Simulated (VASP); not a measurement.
# Where the states of Au lie

Gold (Au), cubic, space group Fm3̄m (No. 225), a = 4.059 Å. Computed with LDA in VASP (12 × 12 × 12 k-points). Zero is the Fermi level.

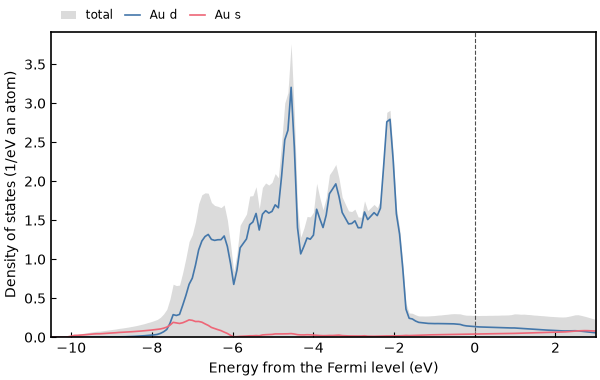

The density of states at the Fermi level is 0.28 per eV and atom. Free of electron–phonon enhancement, the electronic heat capacity that goes with it has γ = 0.66 mJ/(mol K²). From about −10.0 eV up to zero the filled states follow one another without a break and hold 11 electrons an atom; taken together they are mostly Au d (about 80 %). The curves by orbital and the shares of the total count only what lies inside spheres round the atoms; the rest lies between them. No spin–orbit coupling is included, which for Au changes the states noticeably.

Run time: 3.2 s on 2 MPI ranks of Intel Xeon 6975P-C (Granite Rapids), shared host (VASP, SCF and DOS, LDA, Au, 1 atom, k-mesh 12×12×12, cutoff 400 eV).
